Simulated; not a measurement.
**Mg2HClO: single-point calculation**

The run: single-point calculation of Mg2HClO. Method and program: RHF-CCSD(T), frozen core/def2-TZVPP.

The geometry comes from this level: PBE0-D4/def2-TZVP.

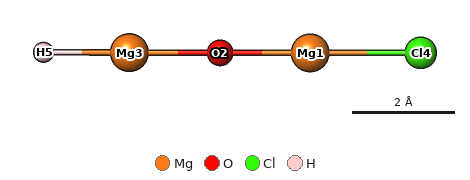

The structure (ball-and-stick view, seen at a tilt; atoms are numbered from 1 in the order of the input). Sticks mark near contacts. Bond lengths as drawn: Cl–Mg 2.19 Å, H–Mg 1.70 Å and Mg–O 1.78 to 1.79 Å.

### The input
```yaml
crystal:
  periodic: [false, false, false]
  atoms:
    - {symbol: Mg, position_ang: [0.544394, 0.545082, -1.541722]}
    - {symbol: O, position_ang: [1.019590, -0.780403, -0.454718]}
    - {symbol: Mg, position_ang: [1.495777, -2.115944, 0.644404]}
    - {symbol: Cl, position_ang: [-0.041127, 2.174868, -2.876033]}
    - {symbol: H, position_ang: [1.945296, -3.378655, 1.684576]}
basis:
  gaussian: {orbitals: def2-TZVPP}
correlation: {method: ccsd_t}
```

Launch command:
```bash
dft run in.yaml --threads 2 --pin off --events-out ev --progress --plain --max-ram 4352MiB
```

### What the program printed
```
Functional definition: HF
  name "HF"
  cite "Fock, Z. Phys. 61, 126 (1930) doi:10.1007/BF01340294"
  parent pbe
  exchange = exact_x
  correlation = 0
1077 factors; integrals over basis functions are off by at most 1.1e-3 eV
mean field evaluation 1: about -25419.0224 eV, gradient 5.4e1 eV
mean field evaluation 2: about -25419.0933 eV, gradient 5.5e1 eV
mean field evaluation 4: about -25425.1288 eV, gradient 3.9e0 eV
mean field evaluation 8: about -25425.2130 eV, gradient 3.7e-1 eV
mean field evaluation 16: about -25425.2143 eV, gradient 1.3e-6 eV
mean field -25425.21433712 eV, -934.3593930598 hartree, gradient 1.3e-6 eV, S^2 0.000000; 0 other end points of the search recorded, 0 dependent functions left out
8 core orbitals not correlated: weight in the atoms' cores, before any rotation towards them, 1.000 or more for the frozen orbitals, at most 0.000 for the correlated occupied ones
reference -25425.21433712 eV, -934.3593930598 hartree; 17, 17 occupied and 126, 126 virtual orbitals, 1077 factors
second order -22.61963892 eV of doubles, -0.00000000 eV of singles
cycle   1  -22.88438852 eV  change   -2.6e-1 eV  update   1.0e-1
cycle   2  -23.26528890 eV  change   -3.8e-1 eV  update   3.8e-2
cycle   3  -23.40620517 eV  change   -1.4e-1 eV  update   1.9e-2
cycle   4  -23.39547515 eV  change    1.1e-2 eV  update   5.2e-3
cycle   5  -23.39233900 eV  change    3.1e-3 eV  update   2.1e-3
cycle   6  -23.39326825 eV  change   -9.3e-4 eV  update   6.2e-4
cycle   7  -23.39316907 eV  change    9.9e-5 eV  update   2.2e-4
cycle   8  -23.39310079 eV  change    6.8e-5 eV  update   7.4e-5
cycle   9  -23.39310223 eV  change   -1.4e-6 eV  update   3.0e-5
```

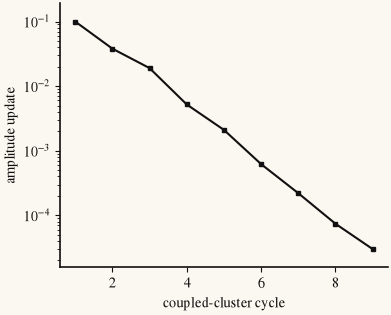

Convergence of the coupled-cluster equations: amplitude update against the coupled-cluster cycle. The residual falls at every step.

```
perturbative correction -0.61363440 eV, -0.0225506483 hartree
Total energy: -25449.22107375 eV, -935.2416243587 hartree
```

### Summary

- outcome: converged
- total energy: −25449.2211 eV
- mean-field energy: −25425.2143 eV
- CCSD correlation: −23.3931 eV
- (T) correction: −0.6136 eV
- T1 diagnostic: 0.011
- SCF solution under orbital rotations: stable
- hardware: 2 threads of Arm Neoverse V2, 23 GiB of memory available, shared host
- wall time: 52 s (CPU time 1.7 min)
- peak memory: 1.2 GiB
